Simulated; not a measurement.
# RbBr: why a crystal expands when it is heated

RbBr, cubic, space group Fm3̄m (No. 225). Phonons at six volumes (LDA) give the vibrational free energy that is added to the static energy. Triangles mark the minima; the curves are shifted so that they don't overlap.

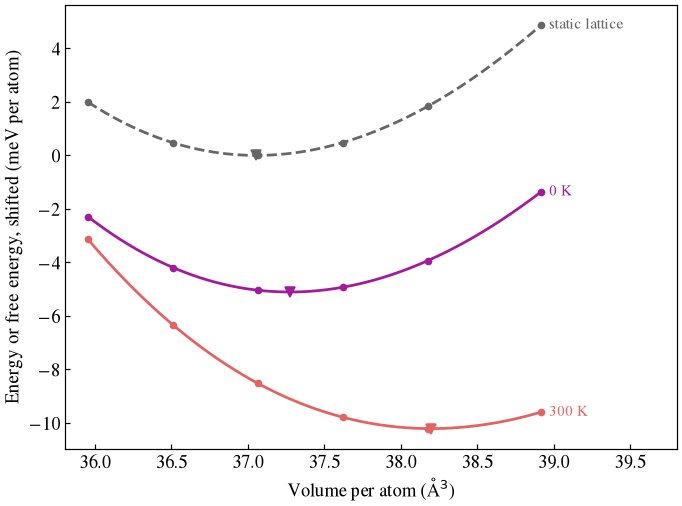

Zero-point vibrations alone move the best volume from 37.05 to 37.28 Å³ per atom, by 0.60 %. At 300 K the minimum lies at 38.20 Å³, 2.5 % above that at 0 K. Where phonons soften on expansion, a larger volume gains entropy, and with temperature that outweighs the elastic cost.

Unless a measurement is named, the values are calculated.

Cost of the run (DFPT phonons, LDA, RbBr, 2 atoms, k-mesh 8×8×8, cutoff 420 eV, q-mesh 4×4×4): 90 s of wall time on 4 threads of Arm Neoverse V1, shared host.
